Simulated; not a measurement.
# Run report: LuGaCoO$_{4}$, geometry relaxation (part 1 of 3)

System: LuGaCoO$_{4}$ (7 atoms in the cell).
Method: DFT PBEsol+U, scalar-relativistic, plane waves, PAW, Ueff = 3.32 eV on Co d, spin-polarised.

The structure derives from a Materials Project entry. Figures and captions count atoms from 1; the log counts them from 0 in places.

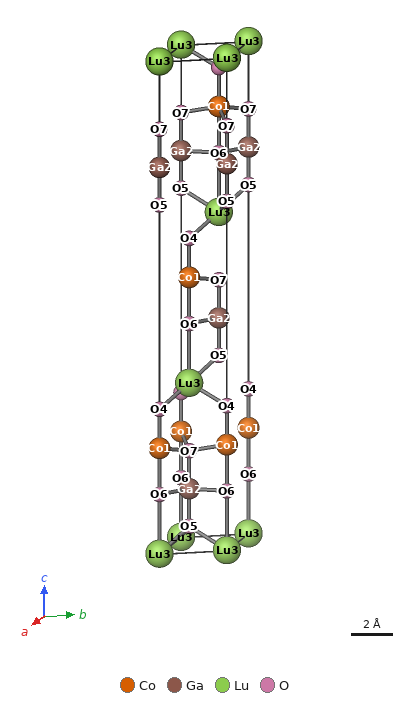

The structure as given in the input (ball-and-stick view of the cell 3 times as large as that of the calculation, set on its symmetry axes, seen slightly off an axis; atoms are numbered from 1 in the order of the input). An atom can appear more than once, as a periodic image.

## Input
```yaml
crystal:
  lattice:
    - [1.71789621, 0.99182784, 8.46687801]
    - [-1.71789621, 0.99182784, 8.46687801]
    - [0.0, -1.98365568, 8.46687801]
  atoms:
    - { symbol: Co, position: [0.784234, 0.784234, 0.784234], spin: 2.74 }
    - { symbol: Ga, position: [0.213719, 0.213719, 0.213719] }
    - { symbol: Lu, position: [0.998516, 0.998516, 0.998516] }
    - { symbol: O, position: [0.705236, 0.705236, 0.705236] }
    - { symbol: O, position: [0.289982, 0.289982, 0.289982] }
    - { symbol: O, position: [0.878258, 0.878258, 0.878258] }
    - { symbol: O, position: [0.136454, 0.136454, 0.136454], spin: 0.15 }
basis:
  ecutwfc: 420
kpoints:
  mp_grid: { grid: [9, 9, 9] }
hamiltonian:
  xc: pbesol
  hubbard: { sites: [{ species: Co, l: d, u_eff: 3.32 }] }
scf:
  occupations: { method: gaussian, width: 0.02 }
  lower_state_search: "off"
output:
  forces: true
  stress: true
  eigenvalues: true
  populations: true
magnetization:
  spin_polarized: true
relax:
  adjacent_minimum: "off"
  f_tol: 0.005
  max_steps: 80
  cell: { stress_tol: 0.05 }
```

Machine: 8 threads of Arm Neoverse V2, 24 GiB of memory available, shared host.

Run as:
```bash
dft run input.yaml --threads 8 --pin off --max-ram 14336MiB --backend cpu --events-out ev --progress --plain --runs-dir out
```

## Log
```
basis.fft_grid_basis auto: the FFT boxes are laid along the combinations [[1, 0, -1], [0, 1, -1], [0, 0, 1]] of the cell's own vectors, 3.436, 3.436 and 8.696 Å long. The dense box has 24×24×60 points. Along the cell's own vectors, as sized, it would have 60×60×60, 6.25 times as many. Of the 6 symmetry operations that the crystal satisfies within crystal.symmetry.tolerance (time reversal apart; of a slab, those that keep its plane) the dense box along the cell's own vectors carries 6, and the one as laid loses 4 of those. basis.fft_grid_basis: typed keeps the cell's own vectors: state it where this run's energies or levels are differenced outside the engine with another run's, or held beside a run that keeps those vectors.
Co: projections on atomic orbitals take those of the free atom [Ne] 3s2 3p6 3d7 4s2, of charge +0.00 (hamiltonian.pseudopotentials.projection_atoms); the dataset's partial waves leave at most 1.4e-6 of an orbital's norm unspanned inside its sphere
Ga: projections on atomic orbitals take those of the free atom [Ar] 3d10 4s2 4p1, of charge +0.00 (hamiltonian.pseudopotentials.projection_atoms); the dataset's partial waves leave at most 1.1e-6 of an orbital's norm unspanned inside its sphere
Lu: projections on atomic orbitals take those of the free atom [Kr 4d10] 4f14 5s2 5p6 5d1 6s2, of charge +0.00 (hamiltonian.pseudopotentials.projection_atoms); the dataset's partial waves leave at most 5.1e-5 of an orbital's norm unspanned inside its sphere
O: projections on atomic orbitals take those of the free atom [He] 2s2 2p4, of charge +0.00 (hamiltonian.pseudopotentials.projection_atoms); the dataset's partial waves leave at most 1.9e-8 of an orbital's norm unspanned inside its sphere
Engine: dft, aarch64-unknown-linux-gnu
Pseudopotentials: kind: paw
Pseudopotential: Co, paw, valence charge 17, recommended cutoff 420 eV (normal), Co.paw
Pseudopotential: Ga, paw, valence charge 13, recommended cutoff 420 eV (normal), Ga.paw
Pseudopotential: Lu, paw, valence charge 25, recommended cutoff 420 eV (normal), Lu.paw
Pseudopotential: O, paw, valence charge 6, recommended cutoff 420 eV (normal), O.paw
Functional definition: PBEsol
  exchange = pbesol_x
  correlation = pbesol_c
Crystal: 7 atoms, lattice volume = 86.558 Å³
Basis set: ecut = 420 eV, 1709 PW (Γ), FFT grids on a1−a3, a2−a3, a3, exchange–correlation on 48×48×120 points (8 copies of the dense FFT grid, shifted against one another)
Bands: 50, of which v1, the nominal top of the filled ones, is band 40 counted from 1 (39 counted from 0)
Symmetry: 6 space group operations
Space group: R3m (ITA 160), of the structure as read, at distance tolerance 4.4e-5 Å
Magnetic group: BNS 160.65 (UNI 1295), of the structure as read, at distance tolerance 4.4e-5 Å
k-points: 85 of 729 (time reversal used)
Non-local potential: Co, projectors of the file, l = 0: 3, l = 1: 2, l = 2: 3, l = 3: 1
Non-local potential: Ga, projectors of the file, l = 0: 2, l = 1: 2, l = 2: 3, l = 3: 1
Non-local potential: Lu, projectors of the file, l = 0: 3, l = 1: 2, l = 2: 2, l = 3: 3
Non-local potential: O, projectors of the file, l = 0: 2, l = 1: 2, l = 2: 1
PAW form: soft (Blöchl's): semilocal exchange-correlation on the pseudo side does not see the compensation charge
PAW frozen core: Co, regenerated for the run's functional, and the local potential with it (the file was generated under x = pbe(κ = 0.804, μ = 0.2195149727645171), c = pbe(β = 0.06672455060314922))
PAW frozen core: Ga, regenerated for the run's functional, and the local potential with it (the file was generated under x = pbe(κ = 0.804, μ = 0.2195149727645171), c = pbe(β = 0.06672455060314922))
PAW frozen core: Lu, regenerated for the run's functional, and the local potential with it (the file was generated under x = pbe(κ = 0.804, μ = 0.2195149727645171), c = pbe(β = 0.06672455060314922))
PAW frozen core: O, regenerated for the run's functional, and the local potential with it (the file was generated under x = pbe(κ = 0.804, μ = 0.2195149727645171), c = pbe(β = 0.06672455060314922))
PAW one-centre angular grid: Co, 590 points (default); XC on 64 Gauss nodes
PAW one-centre angular grid: Ga, 590 points (default); XC on 64 Gauss nodes
PAW one-centre angular grid: Lu, 590 points (default); XC on 64 Gauss nodes
PAW one-centre angular grid: O, 110 points (default); XC on 64 Gauss nodes
Initial density: superposition of atomic densities (chi_scale 0.1, normalization cell, long waves kept whole (reshape's long-wave potential 1.06 eV rms))
Starting moments: Σ|m| = 2.89 μB on 2 of 7 sites
Initial wavefunctions: pseudopotential atomic-orbital guess
Functional: x = pbesol(κ = 0.804, μ = 0.12345679012345678), c = pbesol(β = 0.046)
SCF iter   1: F=—  HF=-25701.713275 eV  |F-HF|=—  |Δ(HF+E_count)|=         —  Δρ=1.80e-1 (↑8.04e-2 ↓1.80e-1)  dr2=7.60e1  dr2_m=3.38e0  M=1.791 μB ∫|m|=1.829 μB  β_m=0.30  ethr=3.10e-3  ⟨swp⟩=5.8  Hψ=37727  notcnv=0
preconditioner: auto → Kerker (q_TF=auto, 2.687 Å⁻¹)  [metal: Δε(μ)=0.002 eV  Ē_g=14.835 eV  σ=0.020 eV  W_gap=0.06  n_scr=30 (ndim 8)  ℏωp=33.2 eV  f_vac=0.002  D(μ)=5.77/eV (n_scr^D=56)]
spin=Collinear: Kerker preconditioning applied to the charge; magnetization (m = ρ↑ − ρ↓) channel mixes plain (no charge-response kernel on spin).
SCF iter   2: F=—  HF=-25698.753390 eV  |F-HF|=—  |Δ(HF+E_count)|=    2.96e0  Δρ=2.34e-1 (↑5.18e-2 ↓2.34e-1)  dr2=1.00e2  dr2_m=9.94e0  M=4.813 μB ∫|m|=4.837 μB  β_m=1.00  ethr=3.10e-3  ⟨swp⟩=4.1  Hψ=20960  notcnv=0  defer=602
preconditioner: auto → Resta (q_TF=auto, 2.687 Å⁻¹)  ε∞=6.1  [insulator: Δε(μ)=0.032 eV  Ē_g=14.678 eV  σ=0.020 eV  W_gap=0.67  n_scr=30 (ndim 8)  ℏωp=33.2 eV  f_vac=0.003  D(μ)=1.55/eV (n_scr^D=4)  ε∞_Penn≈6.1]
spin=Collinear: Resta preconditioning applied to the charge; magnetization (m = ρ↑ − ρ↓) channel mixes plain (no charge-response kernel on spin).
SCF iter   3: F=—  HF=-25693.379455 eV  |F-HF|=—  |Δ(HF+E_count)|=    5.37e0  Δρ=9.87e-2 (↑7.49e-2 ↓9.87e-2)  dr2=5.68e0  dr2_m=5.30e0  M=3.000 μB ∫|m|=3.018 μB  β_m=0.30  ethr=3.10e-3  ⟨swp⟩=3.9  Hψ=22545  notcnv=0  defer=771
SCF iter   4: F=—  HF=-25693.558962 eV  |F-HF|=—  |Δ(HF+E_count)|=   1.80e-1  Δρ=7.18e-2 (↑5.29e-2 ↓7.18e-2)  dr2=2.80e0  dr2_m=2.75e0  M=3.000 μB ∫|m|=3.020 μB  β_m=0.30  ethr=3.10e-3  ⟨swp⟩=3.2  Hψ=15238  notcnv=0  defer=721
SCF iter   5: F=—  HF=-25693.655672 eV  |F-HF|=—  |Δ(HF+E_count)|=   9.67e-2  Δρ=4.22e-2 (↑4.03e-2 ↓4.22e-2)  dr2=3.04e-1  dr2_m=1.27e0  M=3.000 μB ∫|m|=3.023 μB  β_m=0.30  ethr=3.10e-3  ⟨swp⟩=4.4  Hψ=19327  notcnv=0  defer=720
SCF iter   6: F=—  HF=-25694.182725 eV  |F-HF|=—  |Δ(HF+E_count)|=   5.27e-1  Δρ=2.96e-2 (↑2.67e-2 ↓2.96e-2)  dr2=1.17e-1  dr2_m=5.98e-1  M=3.000 μB ∫|m|=3.020 μB  β_m=0.30  ethr=3.85e-4  ⟨swp⟩=3.7  Hψ=18391  notcnv=0  defer=736
Mixer restart at iter 6: flushing history
spin-set hold released at iteration 6 (site moments contracting): the magnetisation degrees of freedom join the quasi-Newton model from the next iteration; the mixer history was flushed
SCF iter   7: F=—  HF=-25694.480913 eV  |F-HF|=—  |Δ(HF+E_count)|=   2.98e-1  Δρ=2.00e-2 (↑1.93e-2 ↓2.00e-2)  dr2=7.94e-2  dr2_m=2.84e-1  M=3.000 μB ∫|m|=3.020 μB  β_m=0.65  ethr=1.49e-4  ⟨swp⟩=2.7  Hψ=14872  notcnv=0  defer=736
SCF iter   8: F=—  HF=-25694.839512 eV  |F-HF|=—  |Δ(HF+E_count)|=   3.59e-1  Δρ=4.51e-3 (↑3.76e-3 ↓4.51e-3)  dr2=2.71e-2  dr2_m=2.19e-3  M=3.000 μB ∫|m|=3.017 μB  β_m=0.61  ethr=1.01e-4  ⟨swp⟩=3.9  Hψ=21967  notcnv=0  defer=719
SCF iter   9: F=—  HF=-25694.834879 eV  |F-HF|=—  |Δ(HF+E_count)|=   4.63e-3  Δρ=3.60e-3 (↑1.20e-3 ↓3.60e-3)  dr2=8.03e-3  dr2_m=2.37e-3  M=3.000 μB ∫|m|=3.018 μB  β_m=0.76  ethr=3.43e-5  ⟨swp⟩=4.1  Hψ=21400  notcnv=0  defer=709
SCF iter  10: F=—  HF=-25694.843698 eV  |F-HF|=—  |Δ(HF+E_count)|=   8.82e-3  Δρ=2.85e-3 (↑9.91e-4 ↓2.85e-3)  dr2=6.06e-3  dr2_m=1.22e-3  M=3.000 μB ∫|m|=3.018 μB  β_m=0.78  ethr=1.02e-5  ⟨swp⟩=3.2  Hψ=18874  notcnv=0  defer=709
SCF iter  11: F=—  HF=-25694.849457 eV  |F-HF|=—  |Δ(HF+E_count)|=   5.76e-3  Δρ=1.80e-3 (↑8.96e-4 ↓1.80e-3)  dr2=2.41e-3  dr2_m=4.37e-4  M=3.000 μB ∫|m|=3.017 μB  β_m=0.80  ethr=7.67e-6  ⟨swp⟩=3.2  Hψ=20803  notcnv=0  defer=709
SCF iter  12: F=—  HF=-25694.852301 eV  |F-HF|=—  |Δ(HF+E_count)|=   2.84e-3  Δρ=9.96e-4 (↑8.14e-4 ↓9.96e-4)  dr2=1.44e-3  dr2_m=7.90e-5  M=3.000 μB ∫|m|=3.017 μB  β_m=0.74  ethr=3.05e-6  ⟨swp⟩=3.2  Hψ=22265  notcnv=0  defer=709
SCF iter  13: F=—  HF=-25694.852256 eV  |F-HF|=—  |Δ(HF+E_count)|=   4.56e-5  Δρ=3.33e-4 (↑2.25e-4 ↓3.33e-4)  dr2=3.67e-4  dr2_m=1.24e-5  M=3.000 μB ∫|m|=3.017 μB  β_m=0.86  ethr=1.83e-6  ⟨swp⟩=2.1  Hψ=15493  notcnv=0  defer=709
SCF iter  14: F=—  HF=-25694.852309 eV  |F-HF|=—  |Δ(HF+E_count)|=   5.33e-5  Δρ=1.91e-4 (↑1.63e-4 ↓1.91e-4)  dr2=9.98e-5  dr2_m=1.53e-6  M=3.000 μB ∫|m|=3.017 μB  β_m=0.88  ethr=4.65e-7  ⟨swp⟩=2.0  Hψ=13547  notcnv=0  defer=709
SCF iter  15: F=—  HF=-25694.852305 eV  |F-HF|=—  |Δ(HF+E_count)|=   3.67e-6  Δρ=1.15e-4 (↑1.14e-4 ↓1.15e-4)  dr2=3.94e-5  dr2_m=1.63e-7  M=3.000 μB ∫|m|=3.017 μB  β_m=0.72  ethr=1.26e-7  ⟨swp⟩=2.8  Hψ=15203  notcnv=0  defer=709
SCF iter  16: F=—  HF=-25694.852298 eV  |F-HF|=—  |Δ(HF+E_count)|=   7.88e-6  Δρ=2.88e-5 (↑2.72e-5 ↓2.88e-5)  dr2=1.94e-6  dr2_m=1.14e-7  M=3.000 μB ∫|m|=3.017 μB  β_m=0.86  ethr=4.99e-8  ⟨swp⟩=2.0  Hψ=13490  notcnv=0  defer=709
SCF iter  17: F=—  HF=-25694.852300 eV  |F-HF|=—  |Δ(HF+E_count)|=   2.07e-6  Δρ=1.83e-5 (↑1.83e-5 ↓1.73e-5)  dr2=8.25e-7  dr2_m=7.58e-9  M=3.000 μB ∫|m|=3.017 μB  β_m=0.80  ethr=2.46e-9  ⟨swp⟩=3.3  Hψ=19313  notcnv=0  defer=709
SCF iter  18: F=—  HF=-25694.852300 eV  |F-HF|=—  |Δ(HF+E_count)|=   8.57e-8  Δρ=1.01e-5 (↑9.84e-6 ↓1.01e-5)  dr2=2.56e-7  dr2_m=1.44e-9  M=3.000 μB ∫|m|=3.017 μB  β_m=0.69  ethr=1.04e-9  ⟨swp⟩=2.6  Hψ=15192  notcnv=0  defer=709
SCF iter  19: F=-25694.852299 eV  HF=-25694.852300 eV  |F-HF|=2.91e-8  |Δ(HF+E_count)|=   5.00e-8  Δρ=4.45e-6 (↑3.13e-6 ↓4.45e-6)  dr2=4.09e-8  dr2_m=8.48e-10  M=3.000 μB ∫|m|=3.017 μB  ethr=1.27e-10  ⟨swp⟩=16.1  Hψ=60599  notcnv=0
SCF 1 converged in 19 iterations: F = -25694.852299 eV  dr2 = 4.09e-8
  greatest PAW one-centre occupation: 1.004 electrons in one spin orbital (limit 2), on the Co atom at site 0 (counted from 0), in its partial waves of l = 1
relax step   1: F+E_penalty+E_count = -25694.85229949 eV  Δ(F+E_penalty+E_count) = +0.000e0 eV  max|allowed force component| = 2.602e-1 eV/Å  Δτ_max = 0.0000 Å  P = -5.637 GPa  Ω = 86.558 Å³  (19 SCF iters, dr2 threshold 1.00e-7 eV, accepted)
Crystal: 7 atoms, lattice volume = 84.359 Å³
Basis set: ecut = 420 eV, 1667 PW (Γ), FFT grids on a1−a3, a2−a3, a3, exchange–correlation on 48×48×120 points (8 copies of the dense FFT grid, shifted against one another)
Initial density: handed on by an earlier stage of this run
Starting moments: Σ|m| = 2.89 μB on 2 of 7 sites; this step starts from the density that it was given
Initial wavefunctions: those handed on with the density
iter 1 solved again at ethr=2.42e-5 eV; its pass at ethr=3.10e-3 eV (dr2=1.91e-2 eV) is discarded
```

Time and hardware: the PBEsol+U cell relaxation behind this (7 atoms in its input) took 2 min on 8 threads of Arm Neoverse V2. The machine was shared, and the program was a development build.
